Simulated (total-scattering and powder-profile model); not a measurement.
# GaSe on a powder diffractometer, simulated

GaSe in the trigonal space group R3m, with a = 3.774 Å and c = 26.114 Å (computed by DFT). The scan is simulated, not measured: kinematic lines for neutrons of 1.909 Å (nuclear scattering alone), an instrument's peak width, crystallites of 60 nm and a microstrain of 0.05 %, a background and counting noise; each point is the mean of two steps.

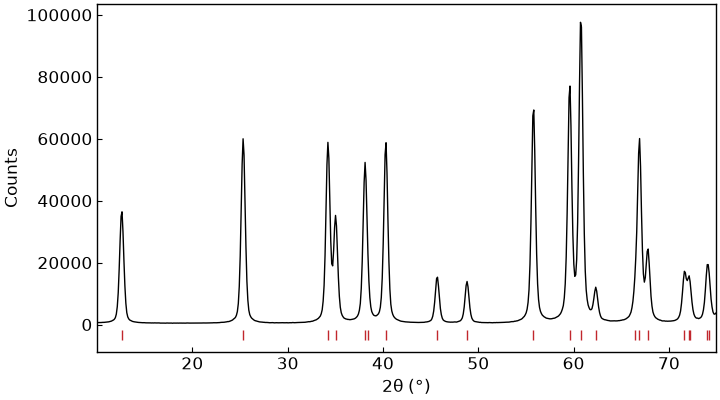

The ticks mark the lines that reach 0.4 % of the strongest. Of the 21 that reach 3 % of the strongest, 17 form maxima of their own and four merge with neighbours. The highest peak, at 60.77°, is (110) with d = 1.887 Å.
